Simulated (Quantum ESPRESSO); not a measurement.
# Bands of NaF along high-symmetry lines

Villiaumite (NaF) (space group Fm3̄m, No. 225), with a = 4.620 Å. The bands below were taken from a PBE calculation by Quantum ESPRESSO (a plane-wave cutoff of 1034 eV). Dots are the computed points. Zero is the top of the valence band.

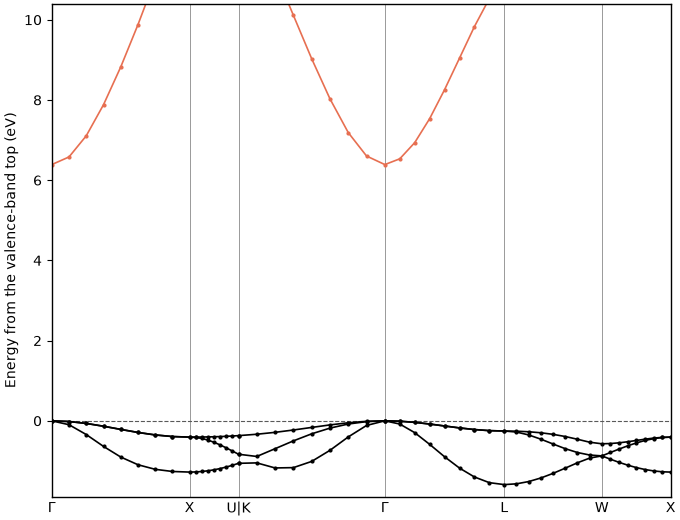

Both band edges lie at Γ on this path. The gap is 6.39 eV and direct on this path, to within 0.01 eV. The uppermost set of filled bands, three in number, spans 1.6 eV on these lines. PBE as a rule gives too small a gap, so the measured one is probably larger.

```
point  highest filled (eV)  lowest empty (eV)  difference (eV)
    Γ                 0.00               6.39             6.39
    X                −0.41              13.25            13.65
    U                −0.37              12.94            13.31
    K                −0.37              12.94            13.31
    L                −0.25              10.88            11.13
    W                −0.57              13.32            13.89
```

Some of these levels lie outside the frame of the plot.

Wall times in the study that this comes from, which may hold more runs than are used here (Quantum ESPRESSO's pw.x, PBE, NaF, 2 atoms, cutoff 76 Ry), all on 4 MPI ranks of Arm Neoverse N1, shared host:

| run | k-mesh | wall time |
| --- | --- | --- |
| SCF | 8×8×8 | 5.7 s |
| bands at fixed density | – | 3.1 s |

Each time is that of one step. Some steps read the files of earlier runs, which need not all be listed here.

[This study's Quantum ESPRESSO runs used version 7.5.]
